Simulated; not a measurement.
Geometry relaxation, with input and output: CdTe

- system: CdTe (F-43m, 2 atoms in the cell)
- method: DFT PBE, scalar-relativistic, plane waves, PAW, no spin polarisation

The structure derives from a Materials Project entry. Figures and captions count atoms from 1; the log counts them from 0 in places.

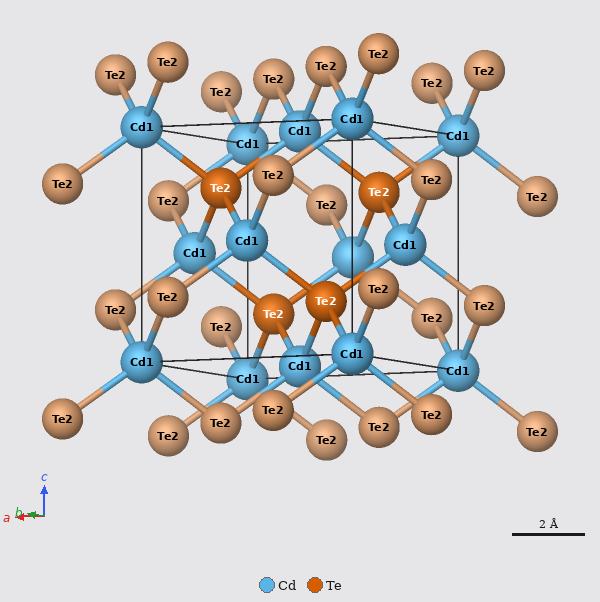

Figure 1. The starting structure (ball-and-stick view of the cell 4 times as large as that of the calculation, set on its symmetry axes, seen at an oblique angle; neighbours outside the cell are drawn fainter; atoms are numbered from 1 in the order of the input). An atom can appear more than once, as a periodic image. Near neighbours in the periodic cell (some may lie outside the picture): Cd has 4 Te at 2.87 Å; Te has 4 Cd at 2.87 Å.

Input:
```yaml
crystal:
  lattice:
    - [0.0, 3.310020242, 3.310020242]
    - [3.310020242, 0.0, 3.310020242]
    - [3.310020242, 3.310020242, 0.0]
  atoms:
    - { symbol: Cd, position: [0.0, 0.0, 0.0] }
    - { symbol: Te, position: [0.25, 0.25, 0.25] }
basis:
  ecutwfc: 420
kpoints:
  mp_grid: { grid: [8, 8, 8] }
hamiltonian:
  xc: pbe
scf:
  occupations: { method: gaussian, width: 0.02 }
output:
  forces: true
  stress: true
  eigenvalues: true
relax:
  adjacent_minimum: "off"
  f_tol: 0.005
  max_steps: 80
  cell: { stress_tol: 0.05 }
```

Hardware: 8 threads of Arm Neoverse V2, 24 GiB of memory available, shared host.

Run as:
```bash
dft run input.yaml --threads 8 --pin off --max-ram 16384MiB --backend cpu --events-out ev --progress --plain --runs-dir out
```

Log:
```
Engine: dft, aarch64-unknown-linux-gnu
Pseudopotentials: kind: paw
Pseudopotential: Cd, paw, valence charge 20, recommended cutoff 420 eV (normal), Cd.paw
Pseudopotential: Te, paw, valence charge 16, recommended cutoff 420 eV (normal), Te.paw
Functional definition: PBE
  parameter kappa = 0.804
  parameter beta = 0.06672455060314922
  exchange = pbe_x(kappa = kappa, mu = beta*pi^2/3)
  correlation = pbe_c(beta = beta)
Crystal: 2 atoms, lattice volume = 72.531 Å³
Basis set: ecut = 420 eV, 1411 PW (Γ), exchange–correlation on 64×64×64 points (8 copies of the dense FFT grid, shifted against one another)
Bands: 22, of which v1, the nominal top of the filled ones, is band 18 counted from 1 (17 counted from 0)
Symmetry: 24 space group operations
Space group: F-43m (ITA 216), of the structure as read, at distance tolerance 4.2e-5 Å
k-points: 29 of 512 (time reversal used)
Non-local potential: Cd, projectors of the file, l = 0: 3, l = 1: 2, l = 2: 2, l = 3: 1
Non-local potential: Te, projectors of the file, l = 0: 2, l = 1: 2, l = 2: 2, l = 3: 2
PAW form: soft (Blöchl's): semilocal exchange-correlation on the pseudo side does not see the compensation charge
PAW one-centre angular grid: Cd, 590 points (default); XC on 64 Gauss nodes
PAW one-centre angular grid: Te, 590 points (default); XC on 64 Gauss nodes
Initial density: superposition of atomic densities (neutral atoms: chi_scale 0, normalization atom), corrected by the library's trained network
Initial wavefunctions: pseudopotential atomic-orbital guess
Functional: x = pbe(κ = 0.804, μ = 0.2195149727645171), c = pbe(β = 0.06672455060314922)
SCF iter   1: F=—  HF=-15235.339412 eV  |F-HF|=—  |Δ(HF+E_count)|=         —  Δρ=1.47e-3  dr2=4.02e-3  ethr=1.77e-3  ⟨swp⟩=6.3  Hψ=3045  notcnv=0
preconditioner: auto → none  [insulator: Δε(μ)=0.557 eV  Ē_g=11.163 eV  σ=0.020 eV  W_gap=1.00  n_scr=14 (ndim 8)  ℏωp=18.5 eV  f_vac=0.207  D(μ)=0.00/eV (n_scr^D=0)  ε∞_Penn≈3.7]
SCF iter   2: F=—  HF=-15235.338565 eV  |F-HF|=—  |Δ(HF+E_count)|=   8.47e-4  Δρ=5.43e-4  dr2=2.21e-4  ethr=1.12e-5  ⟨swp⟩=2.8  Hψ=1286  notcnv=0
SCF iter   3: F=—  HF=-15235.338633 eV  |F-HF|=—  |Δ(HF+E_count)|=   6.80e-5  Δρ=1.96e-4  dr2=2.97e-5  ethr=6.13e-7  ⟨swp⟩=3.0  Hψ=1220  notcnv=0
SCF iter   4: F=—  HF=-15235.338666 eV  |F-HF|=—  |Δ(HF+E_count)|=   3.30e-5  Δρ=8.81e-5  dr2=8.13e-6  ethr=8.24e-8  ⟨swp⟩=2.4  Hψ=1017  notcnv=0
SCF iter   5: F=—  HF=-15235.338682 eV  |F-HF|=—  |Δ(HF+E_count)|=   1.54e-5  Δρ=2.47e-5  dr2=5.35e-7  ethr=2.26e-8  ⟨swp⟩=2.0  Hψ=899  notcnv=0
SCF iter   6: F=-15235.338684 eV  HF=-15235.338684 eV  |F-HF|=4.42e-8  |Δ(HF+E_count)|=   2.21e-6  Δρ=3.22e-6  dr2=9.36e-9  ethr=2.78e-10  ⟨swp⟩=6.9  Hψ=2920  notcnv=0
SCF 1 converged in 6 iterations: F = -15235.338684 eV  dr2 = 9.36e-9
  greatest PAW one-centre occupation: 1.000 electrons in one spin orbital (limit 2), on the Cd atom at site 0 (counted from 0), in its partial waves of l = 0
relax step   1: F+E_penalty+E_count = -15235.33868415 eV  Δ(F+E_penalty+E_count) = +0.000e0 eV  max|allowed force component| = 8.211e-17 eV/Å  Δτ_max = 0.0000 Å  P = -0.028 GPa  Ω = 72.531 Å³  (6 SCF iters, dr2 threshold 1.00e-7 eV, accepted)
Initial density: handed on by an earlier stage of this run
Initial wavefunctions: pseudopotential atomic-orbital guess (no wavefunctions were taken with the density)
iter 1 solved again at ethr=9.34e-8 eV; its pass at ethr=3.10e-3 eV (dr2=3.36e-5 eV) is discarded
SCF iter   1: F=—  HF=-15235.338680 eV  |F-HF|=—  |Δ(HF+E_count)|=         —  Δρ=3.13e-6  dr2=9.05e-9  ethr=9.34e-8  ⟨swp⟩=4.0  Hψ=4791  notcnv=0
eigensolver tolerance schedule: the retry pair's looser diagonalisation over-reported the residual by 3713.92 of it (diagonalisation noise at 0.13 of the residual, at the tolerance the schedule requests for it); recorded, not acted on — ethr = c·dr2/N_el stays at c = 1.0e-1
preconditioner: auto → none  [insulator: Δε(μ)=0.583 eV  Ē_g=11.149 eV  σ=0.020 eV  W_gap=1.00  n_scr=14 (ndim 8)  ℏωp=18.5 eV  f_vac=0.206  D(μ)=0.00/eV (n_scr^D=0)  ε∞_Penn≈3.8]
SCF iter   2: F=—  HF=-15235.338684 eV  |F-HF|=—  |Δ(HF+E_count)|=   4.36e-6  Δρ=1.80e-6  dr2=2.70e-9  ethr=2.51e-11  ⟨swp⟩=3.2  Hψ=1363  notcnv=0
SCF iter   3: F=—  HF=-15235.338684 eV  |F-HF|=—  |Δ(HF+E_count)|=   1.85e-8  Δρ=1.07e-6  dr2=8.05e-10  ethr=7.51e-12  ⟨swp⟩=3.0  Hψ=1351  notcnv=0
SCF iter   4: F=—  HF=-15235.338684 eV  |F-HF|=—  |Δ(HF+E_count)|=  1.87e-10  Δρ=2.13e-7  dr2=2.33e-11  ethr=2.24e-12  ⟨swp⟩=2.0  Hψ=870  notcnv=0
SCF iter   5: F=-15235.338684 eV  HF=-15235.338684 eV  |F-HF|=3.64e-12  |Δ(HF+E_count)|=  2.73e-11  Δρ=8.54e-8  dr2=3.79e-12  ethr=1.00e-12  ⟨swp⟩=6.3  Hψ=2908  notcnv=0
SCF 2 converged in 5 iterations: F = -15235.338684 eV  dr2 = 3.79e-12
relax step   2: F+E_penalty+E_count = -15235.33868416 eV  Δ(F+E_penalty+E_count) = -9.324e-9 eV  max|allowed force component| = 8.211e-17 eV/Å  Δτ_max = 0.0000 Å  P = -0.028 GPa  Ω = 72.531 Å³  stress off target by 2.77e-2 GPa  SCF on the basis re-selected at this cell (its energy is not comparable with the rows above)  (5 SCF iters)
```

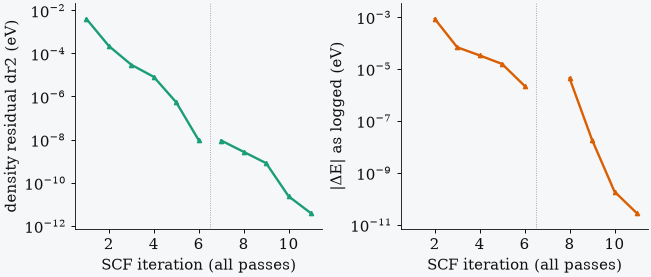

Figure 2. Convergence of the self-consistent field: density residual dr2 and size of the energy change against the SCF iteration. The dotted lines part the SCF passes of the relaxation: geometry steps, rejected trials and re-solves on a re-selected basis. The passes take 6 and 5 iterations.

```
basis re-selected at this cell: Δ(F+E_penalty+E_count) = -9.324e-9 eV, ΔP = +0.000 GPa vs the last step (what re-selecting the basis moved, of the pressure what is left beyond the Pulay correction that the steps carried, after the strain that the cell walked since its last selection, with what the two solves' SCF thresholds leave and, on support functions, any second-order correction that the steps lacked; it is no measure of the basis error at this ecutwfc). This SCF's stress stands 2.77e-2 GPa from its target on what of the cell is left free (relax.cell.stress_tol is 5.00e-2 GPa) and its largest allowed force component is 8.21e-17 eV/Å (relax.f_tol is 5.00e-3 eV/Å): within both
SCF converged after 5 iterations
Free energy (F): -15235.338684 eV
Harris-Foulkes:  -15235.338684 eV  (|F-HF|=3.64e-12)
Internal energy: -15235.338684 eV  (E = F + TS)
E sigma→0 (E₀):  -15235.338684 eV
Fermi energy:    6.882987 eV
--- Per-component energies (eV) ---
  E_band       = -815.457625
  E_kinetic    = 684.537923
  E_local      = -5557.363548  (includes V_loc(G=0)·N_el)
  E_nonlocal   = -276.744073
  E_hartree    = 2789.993539
  E_xc         = -300.451025
  E_vxc        = -324.975107  (∫ρ·V_xc dr)
  E_paw        = -8746.042101  (= ΣΔE_a)
  E_vpaw       = -920.899822  (= ΣTr[D̂ρ^β])
  E_aug_tail   = -0.000161  (compensation charges beyond the density's cutoff)
  E_ewald      = -3829.269238
  E_smearing   = -0.000000  (= −TS)
  E_closure    = -0.000000  (closes the sum)
  Σ components = -15235.338684   (vs F -15235.338684, Δ=0.00e0)
--- Forces (eV/Å), atoms counted from 1 ---
  atom   1  Cd     0.00000000     0.00000000    -0.00000000
  atom   2  Te    -0.00000000     0.00000000     0.00000000
  max |Σ_I F_I| component: 1.32e-16 eV/Å
--- Stress (GPa, compression-positive) ---
       -0.027693      -0.000000      -0.000000
       -0.000000      -0.027693       0.000000
       -0.000000       0.000000      -0.027693
  P = ⅓ Tr σ = -0.0277 GPa (-0.277 kbar)
--- Band table (eV; the first three rows and the last of 29) ---
  k-point 0: bands = ["-95.3852", "-56.4473", "-56.4473", "-56.4473", "-29.2976", "-29.2976", "-29.2976", "-29.2917", "-29.2917", "-4.2385", "-1.4883", "-1.4883", "-1.4883", "-1.2717", "-1.2717", "6.5912", "6.5912", "6.5912", "7.1741", "11.2450", "11.2450", "11.2450"]
  k-point 1: bands = ["-95.3852", "-56.4473", "-56.4473", "-56.4473", "-29.2977", "-29.2976", "-29.2976", "-29.2917", "-29.2917", "-4.1883", "-1.4792", "-1.4792", "-1.4459", "-1.2723", "-1.2723", "5.4114", "6.4717", "6.4717", "8.0706", "11.1923", "11.4382", "11.4382"]
  k-point 2: bands = ["-95.3852", "-56.4473", "-56.4473", "-56.4473", "-29.2977", "-29.2975", "-29.2975", "-29.2917", "-29.2917", "-4.0671", "-1.4587", "-1.4587", "-1.3088", "-1.2717", "-1.2717", "4.0333", "6.2155", "6.2155", "8.4717", "11.7571", "11.7571", "11.8380"]
  k-point 28: bands = ["-95.3852", "-56.4474", "-56.4474", "-56.4473", "-29.2977", "-29.2976", "-29.2972", "-29.2917", "-29.2915", "-3.7962", "-1.3873", "-1.3799", "-1.2952", "-1.2701", "-0.7875", "2.7066", "4.5156", "4.6548", "10.6218", "11.2942", "12.0794", "12.9333"]
--- Relaxed structure (1 steps of the walk, 1 accepted, 1 SCFs on fresh bases) ---
  F+E_penalty+E_count = -15235.33868416 eV   max|allowed force component| = 8.211e-17 eV/Å   (the final SCF, on the basis selected at the relaxed cell)
  cell:  # Å, volume = 72.5307 Å³
    - [0.0, 3.310020242, 3.310020242]
    - [3.310020242, 0.0, 3.310020242]
    - [3.310020242, 3.310020242, 0.0]
  atoms:
    - { symbol: Cd, position: [0.0, 0.0, 0.0] }
    - { symbol: Te, position: [0.24999999999999997, 0.24999999999999997, 0.24999999999999997] }
```

Trajectory as extended XYZ (Å, eV, eV/Å), 2 frames, from step=1 to step=2:
```
2
Lattice="0.0000 3.3100 3.3100 3.3100 0.0000 3.3100 3.3100 3.3100 0.0000" Properties=species:S:1:pos:R:3:forces:R:3 step=1 energy=-15235.33868 pressure_GPa=-0.03
Cd    0.0000    0.0000    0.0000    0.0000   0.0000   0.0000
Te    1.6550    1.6550    1.6550    0.0000   0.0000   0.0000
2
Lattice="0.0000 3.3100 3.3100 3.3100 0.0000 3.3100 3.3100 3.3100 0.0000" Properties=species:S:1:pos:R:3:forces:R:3 step=2 energy=-15235.33868 pressure_GPa=-0.03
Cd    0.0000    0.0000    0.0000    0.0000   0.0000   0.0000
Te    1.6550    1.6550    1.6550    0.0000   0.0000   0.0000
```

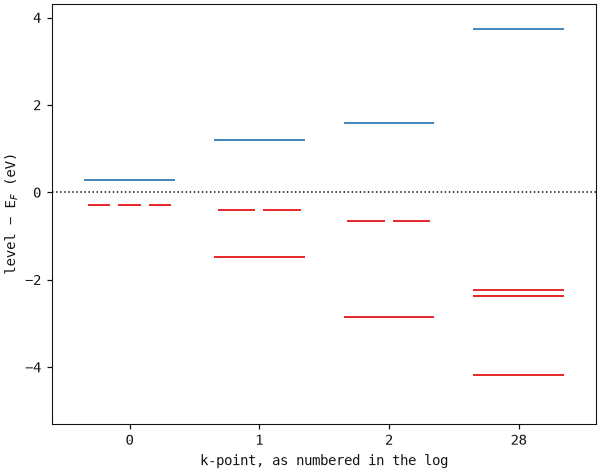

Figure 3. Kohn–Sham levels near the Fermi level (dotted) at the few k-points that the log prints; levels within 0.02 eV of each other stand side by side. Among these points the highest filled and lowest empty levels are 0.58 eV apart, which is the gap on the mesh.

Summary:

| quantity | value |
| --- | --- |
| outcome | converged |
| space group (tolerance 0.01 Å) | F-43m (216) |
| electrons treated | 36 |
| free energy | −15235.3387 eV |
| Fermi energy | 6.883 eV |
| gap on the k-point mesh | 0.58 eV |
| pressure | −0.03 GPa |
| final volume | 72.53 Å³ |
| largest force (length of the vector) at the end | under 0.001 eV/Å |
| final cell | a = 4.681 Å, b = 4.681 Å, c = 4.681 Å, α = 60.00°, β = 60.00°, γ = 60.00° |
| wall time | 1.5 s (CPU time 9.9 s) |
| peak memory | 0.45 GiB |
